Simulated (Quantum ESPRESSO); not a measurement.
# Carriers in MgO

Aim: where do the bands of MgO have their extrema, how heavy are electrons and holes, and what Seebeck coefficient follows?

Main program and level: Quantum ESPRESSO 7.5; DFT PBEsol, scalar-relativistic, plane waves, PseudoDojo norm-conserving pseudopotentials.

### 1. The starting structure

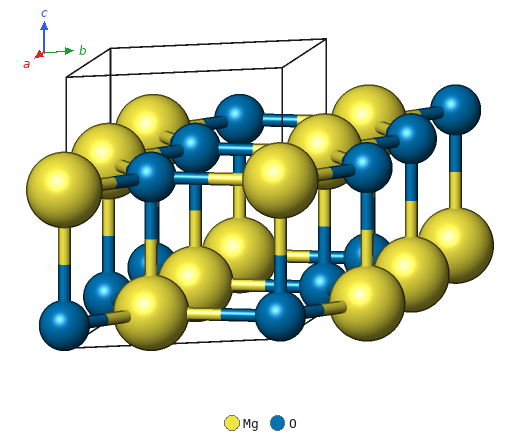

The cell as given, slightly off an axis (magnesium yellow, oxygen blue). 3×2×1 cells are drawn.

### 2. A first look on a coarse mesh

A coarse mesh with broad smearing shows cheaply whether there is a gap and how far the cell is from rest. The later settings follow from it.

File probe.in:

```
&CONTROL
  calculation = 'scf'
  prefix      = 'x'
  outdir      = './tmp'
  pseudo_dir  = './pseudo'
  tprnfor     = .true.
  tstress     = .true.
  verbosity   = 'high'
/
&SYSTEM
  ibrav       = 0
  nat         = 4
  ntyp        = 2
  ecutwfc     = 84.0
  occupations = 'smearing'
  smearing    = 'gaussian'
  degauss     = 0.01
/
&ELECTRONS
  conv_thr         = 1.0d-07
  mixing_beta      = 0.7
  electron_maxstep = 100
/
ATOMIC_SPECIES
 Mg     24.3050  Mg.upf
 O      15.9990  O.upf
CELL_PARAMETERS angstrom
     3.486378037    0.000000000    0.000000000
    -1.743189018    3.019291947    0.000000000
     0.000000000    0.000000000    4.178041000
ATOMIC_POSITIONS crystal
 Mg     0.666666667   0.333333333   0.750000000
 Mg     0.333333333   0.666666667   0.250000000
 O      0.666666667   0.333333333   0.250000000
 O      0.333333333   0.666666667   0.750000000
K_POINTS automatic
 6 6 4 0 0 0
```

Command:

```sh
OMP_NUM_THREADS=1 mpirun -n 4 pw.x -nk 4 -in probe.in > probe.out
```

The log of the run:

```text
Program PWSCF v.7.5

     This program is part of the open-source Quantum ESPRESSO suite
     for quantum simulation of materials; please cite
         "P. Giannozzi et al., J. Phys.:Condens. Matter 21 395502 (2009);
         "P. Giannozzi et al., J. Phys.:Condens. Matter 29 465901 (2017);
         "P. Giannozzi et al., J. Chem. Phys. 152 154105 (2020);
     in publications or presentations arising from this work. More details at

     Message from routine setup:
     using ibrav=0 with symmetry is DISCOURAGED, use correct ibrav instead

     G-vector sticks info
     --------------------
     sticks:   dense  smooth     PW     G-vecs:    dense   smooth      PW
     Sum        1015    1015    301                30725    30725    4861

     Using Slab Decomposition

     bravais-lattice index     =            0
     lattice parameter (alat)  =       6.5883  a.u.
     unit-cell volume          =     296.7897 (a.u.)^3
     number of atoms/cell      =            4
     number of atomic types    =            2
     number of electrons       =        32.00
     number of Kohn-Sham states=           20
     kinetic-energy cutoff     =      84.0000  Ry
     charge density cutoff     =     336.0000  Ry
     scf convergence threshold =      1.0E-07
     mixing beta               =       0.7000
     number of iterations used =            8  plain     mixing
     Exchange-correlation= PBESOL
                           (   1   4  10   8   0   0   0)

     celldm(1)=   6.588300  celldm(2)=   0.000000  celldm(3)=   0.000000
     celldm(4)=   0.000000  celldm(5)=   0.000000  celldm(6)=   0.000000

     crystal axes: (cart. coord. in units of alat)
               a(1) = (   1.000000   0.000000   0.000000 )
               a(2) = (  -0.500000   0.866025   0.000000 )
               a(3) = (   0.000000   0.000000   1.198390 )

     reciprocal axes: (cart. coord. in units 2 pi/alat)
               b(1) = (  1.000000  0.577350 -0.000000 )
               b(2) = (  0.000000  1.154701  0.000000 )
               b(3) = (  0.000000 -0.000000  0.834453 )

     PseudoPot. # 1 for Mg read from file:
     ./pseudo/Mg.upf
     Pseudo is Norm-conserving, Zval = 10.0
     Using radial grid of 1510 points,  4 beta functions with:
                l(1) =   0
                l(2) =   0
                l(3) =   1
                l(4) =   1

     PseudoPot. # 2 for O  read from file:
     ./pseudo/O.upf
     Pseudo is Norm-conserving + core correction, Zval =  6.0
     Using radial grid of  936 points,  5 beta functions with:
                l(1) =   0
                l(2) =   0
                l(3) =   1
                l(4) =   1
                l(5) =   2

     atomic species   valence    mass     pseudopotential
     Mg               10.00    24.30500     Mg( 1.00)
     O                 6.00    15.99900     O ( 1.00)

     24 Sym. Ops., with inversion, found (12 have fractional translation)

                                    s                        frac. trans.

      isym =  1     identity

 cryst.   s( 1) = (     1          0          0      )
                  (     0          1          0      )
                  (     0          0          1      )

 cart.    s( 1) = (  1.0000000  0.0000000  0.0000000 )
                  (  0.0000000  1.0000000  0.0000000 )
                  (  0.0000000  0.0000000  1.0000000 )

      isym =  2     180 deg rotation - cart. axis [0,0,1]

 cryst.   s( 2) = (    -1          0          0      )    f =(  0.0000000 )
                  (     0         -1          0      )       (  0.0000000 )
                  (     0          0          1      )       ( -0.5000000 )

 cart.    s( 2) = ( -1.0000000 -0.0000000  0.0000000 )    f =(  0.0000000 )
                  (  0.0000000 -1.0000000  0.0000000 )       (  0.0000000 )
                  (  0.0000000  0.0000000  1.0000000 )       ( -0.5991951 )

      isym =  3     180 deg rotation - cart. axis [0,1,0]

 cryst.   s( 3) = (    -1          0          0      )    f =( -0.0000000 )
                  (     1          1          0      )       (  0.0000000 )
                  (     0          0         -1      )       ( -0.5000000 )

 cart.    s( 3) = ( -1.0000000  0.0000000  0.0000000 )    f =( -0.0000000 )
                  (  0.0000000  1.0000000  0.0000000 )       (  0.0000000 )
                  (  0.0000000  0.0000000 -1.0000000 )       ( -0.5991951 )

      isym =  4     180 deg rotation - cart. axis [1,0,0]

 cryst.   s( 4) = (     1          0          0      )
                  (    -1         -1          0      )
                  (     0          0         -1      )

 cart.    s( 4) = (  1.0000000 -0.0000000  0.0000000 )
                  (  0.0000000 -1.0000000  0.0000000 )
                  (  0.0000000  0.0000000 -1.0000000 )

      isym =  5      60 deg rotation - cryst. axis [0,0,1]

 cryst.   s( 5) = (     1          1          0      )    f =( -0.0000000 )
                  (    -1          0          0      )       (  0.0000000 )
                  (     0          0          1      )       ( -0.5000000 )

 cart.    s( 5) = (  0.5000000 -0.8660254  0.0000000 )    f =( -0.0000000 )
                  (  0.8660254  0.5000000  0.0000000 )       (  0.0000000 )
                  (  0.0000000  0.0000000  1.0000000 )       ( -0.5991951 )

      isym =  6      60 deg rotation - cryst. axis [0,0,-1]

 cryst.   s( 6) = (     0         -1          0      )    f =( -0.0000000 )
                  (     1          1          0      )       (  0.0000000 )
                  (     0          0          1      )       ( -0.5000000 )

 cart.    s( 6) = (  0.5000000  0.8660254  0.0000000 )    f =( -0.0000000 )
                  ( -0.8660254  0.5000000  0.0000000 )       (  0.0000000 )
                  (  0.0000000  0.0000000  1.0000000 )       ( -0.5991951 )

      isym =  7     120 deg rotation - cryst. axis [0,0,1]

 cryst.   s( 7) = (     0          1          0      )
                  (    -1         -1          0      )
                  (     0          0          1      )

 cart.    s( 7) = ( -0.5000000 -0.8660254  0.0000000 )
                  (  0.8660254 -0.5000000  0.0000000 )
                  (  0.0000000  0.0000000  1.0000000 )

      isym =  8     120 deg rotation - cryst. axis [0,0,-1]

 cryst.   s( 8) = (    -1         -1          0      )
                  (     1          0          0      )
                  (     0          0          1      )

 cart.    s( 8) = ( -0.5000000  0.8660254  0.0000000 )
                  ( -0.8660254 -0.5000000  0.0000000 )
                  (  0.0000000  0.0000000  1.0000000 )

[...]
k = 0.0000-0.5774 0.0000 (  3858 PWs)   bands (ev):

[...]
occupation numbers
[...]
k = 0.0000-0.5774 0.2086 (  3860 PWs)   bands (ev):

[...]
occupation numbers
[...]
k = 0.0000-0.5774-0.4172 (  3808 PWs)   bands (ev):

[...]
occupation numbers
[...]
k = 0.1667 0.2887 0.0000 (  3859 PWs)   bands (ev):

[...]
occupation numbers
[...]
k = 0.1667 0.2887 0.2086 (  3859 PWs)   bands (ev):

[...]
occupation numbers
[...]
k = 0.1667 0.2887-0.4172 (  3872 PWs)   bands (ev):

[...]
occupation numbers
[...]
k = 0.1667 0.4811 0.0000 (  3875 PWs)   bands (ev):

[...]
occupation numbers
[...]
k = 0.1667 0.4811 0.2086 (  3850 PWs)   bands (ev):

[...]
occupation numbers
[...]
k = 0.1667 0.4811-0.4172 (  3850 PWs)   bands (ev):

[...]
13.5135  13.5135  17.4956  17.4956

     occupation numbers
[...]
0.0000   0.0000   0.0000   0.0000

          k = 0.3333 0.5774 0.0000 (  3852 PWs)   bands (ev):

[...]
13.1862  14.9244  16.7856  16.7856

     occupation numbers
[...]
0.0000   0.0000   0.0000   0.0000

          k = 0.3333 0.5774 0.2086 (  3840 PWs)   bands (ev):

   -65.8772 -65.8772 -32.8986 -32.8986 -32.8904 -32.8599 -32.8417 -32.8417
    -9.7517  -9.7517   2.6670   2.8609   2.8609   4.5856   5.1659   5.1659
    13.4256  14.6886  16.8209  16.8209

     occupation numbers
     1.0000   1.0000   1.0000   1.0000   1.0000   1.0000   1.0000   1.0000
     1.0000   1.0000   1.0000   1.0000   1.0000   1.0000   1.0000   1.0000
     0.0000   0.0000   0.0000   0.0000

          k = 0.3333 0.5774-0.4172 (  3834 PWs)   bands (ev):

   -65.8771 -65.8771 -32.9094 -32.9094 -32.8751 -32.8751 -32.8321 -32.8321
    -9.7094  -9.7094   2.3932   2.3932   3.5187   3.5187   5.6423   5.6423
    14.0420  14.0420  16.8007  16.8007

     occupation numbers
     1.0000   1.0000   1.0000   1.0000   1.0000   1.0000   1.0000   1.0000
     1.0000   1.0000   1.0000   1.0000   1.0000   1.0000   1.0000   1.0000
     0.0000   0.0000   0.0000   0.0000

     the Fermi energy is     7.8868 ev

!    total energy              =    -303.62922587 Ry
     estimated scf accuracy    <       0.00000003 Ry
     smearing contrib. (-TS)   =      -0.00000000 Ry
     internal energy E=F+TS    =    -303.62922587 Ry

     The total energy is F=E-TS. E is the sum of the following terms:
     one-electron contribution =    -181.21595870 Ry
     hartree contribution      =      96.73098689 Ry
     xc contribution           =     -48.12419744 Ry
     ewald contribution        =    -171.02005661 Ry

     convergence has been achieved in   8 iterations

     Forces acting on atoms (cartesian axes, Ry/au):

     atom    1 type  1   force =     0.00000000    0.00000000    0.00000000
     atom    2 type  1   force =    -0.00000000   -0.00000000    0.00000000
     atom    3 type  2   force =     0.00000000    0.00000000    0.00000000
     atom    4 type  2   force =    -0.00000000   -0.00000000    0.00000000
     The non-local contrib.  to forces
     atom    1 type  1   force =    -0.00000000    0.00000000    0.00000000
     atom    2 type  1   force =     0.00000000   -0.00000000    0.00000000
     atom    3 type  2   force =     0.00000000   -0.00000000    0.00000000
     atom    4 type  2   force =    -0.00000000    0.00000000    0.00000000
     The ionic contribution  to forces
     atom    1 type  1   force =    -0.00000004    0.00000003    0.00000000
     atom    2 type  1   force =     0.00000004   -0.00000003    0.00000000
     atom    3 type  2   force =    -0.00000003    0.00000002    0.00000000
     atom    4 type  2   force =     0.00000003   -0.00000002    0.00000000
     The local contribution  to forces
     atom    1 type  1   force =    -0.00000029    0.00000017    0.00000019
     atom    2 type  1   force =     0.00000088   -0.00000051    0.00000019
     atom    3 type  2   force =    -0.00000005    0.00000003    0.00000002
     atom    4 type  2   force =     0.00000016   -0.00000009    0.00000002
     The core correction contribution to forces
[...]
The Hubbard contrib.    to forces
     atom    1 type  1   force =     0.00000000    0.00000000    0.00000000
     atom    2 type  1   force =     0.00000000    0.00000000    0.00000000
     atom    3 type  2   force =     0.00000000    0.00000000    0.00000000
     atom    4 type  2   force =     0.00000000    0.00000000    0.00000000
     The SCF correction term to forces
     atom    1 type  1   force =    -0.00000000    0.00000000    0.00000000
     atom    2 type  1   force =     0.00000000   -0.00000000    0.00000000
     atom    3 type  2   force =    -0.00000000    0.00000000   -0.00000000
     atom    4 type  2   force =    -0.00000000    0.00000000   -0.00000000

     Total force =     0.000000     Total SCF correction =     0.000000

     Computing stress (Cartesian axis) and pressure

          total   stress  (Ry/bohr**3)                   (kbar)     P=       10.12
   0.00005836  -0.00000000   0.00000000            8.58       -0.00        0.00
  -0.00000000   0.00005836   0.00000000           -0.00        8.58        0.00
   0.00000000   0.00000000   0.00008966            0.00        0.00       13.19

     kinetic stress (kbar)  59718.57     -0.00      0.00
                               -0.00  59718.57      0.00
                                0.00      0.00  59783.37

     local   stress (kbar)  -5380.31     -0.00      0.00
                               -0.00  -5380.31     -0.00
                                0.00     -0.00 -23726.18

     nonloc. stress (kbar) -28538.24      0.00      0.00
                                0.00 -28538.24      0.00
                                0.00      0.00 -28566.10

     hartree stress (kbar)  13375.01      0.00      0.00
                                0.00  13375.01     -0.00
                                0.00     -0.00  21195.11

     exc-cor stress (kbar)  -6073.81      0.00      0.00
                                0.00  -6073.81      0.00
                                0.00      0.00  -6069.92

     corecor stress (kbar)  -1340.23     -0.00     -0.00
                               -0.00  -1340.23     -0.00
                               -0.00     -0.00  -1341.06

     ewald   stress (kbar) -31752.39      0.00      0.00
                                0.00 -31752.39      0.00
                                0.00      0.00 -21262.02

     hubbard stress (kbar)      0.00      0.00      0.00
                                0.00      0.00      0.00
                                0.00      0.00      0.00

     DFT-D   stress (kbar)      0.00      0.00      0.00
[...]
XDM     stress (kbar)      0.00      0.00      0.00
[...]
dft-nl  stress (kbar)      0.00      0.00      0.00
                                0.00      0.00      0.00
                                0.00      0.00      0.00

     TS-vdW  stress (kbar)      0.00      0.00      0.00
                                0.00      0.00      0.00
                                0.00      0.00      0.00

     MDB     stress (kbar)      0.00      0.00      0.00
                                0.00      0.00      0.00
                                0.00      0.00      0.00

     3D-RISM stress (kbar)      0.00      0.00      0.00
                                0.00      0.00      0.00
                                0.00      0.00      0.00

     Writing all to output data dir ./tmp/x.save/ :
     XML data file, charge density, pseudopotentials, collected wavefunctions

   JOB DONE.
```

Elapsed: 6.4 s, on 4 MPI ranks of Arm Neoverse V1, shared host; peak memory 0.08 GiB.

A gap read on the k-mesh alone can miss the band edges.

This step gave:

| Property | Result |
| --- | --- |
| free energy | -4131.0861 eV |
| energy per atom | -1032.7715 eV |
| volume per atom | 10.99 Å³ |
| pressure | 1.012 GPa |
| gap on the ground-state mesh | 3.345 eV |

The cell starts compressed (1.0 GPa), and the mesh shows a gap of 3.35 eV.

[end of part 1 of 5]

[Launcher and loader lines and one remark on files are left out of these logs.]

[Logs are printed without paths, hosts, clocks, repeated set-up lines and the standing remarks that a program may print on its own settings, such as how far it seeks lower states.]

[Hosts, paths, dates, database ids (printed as entryN), source tags and the programs' standing remarks are cut or masked in the printed files.]
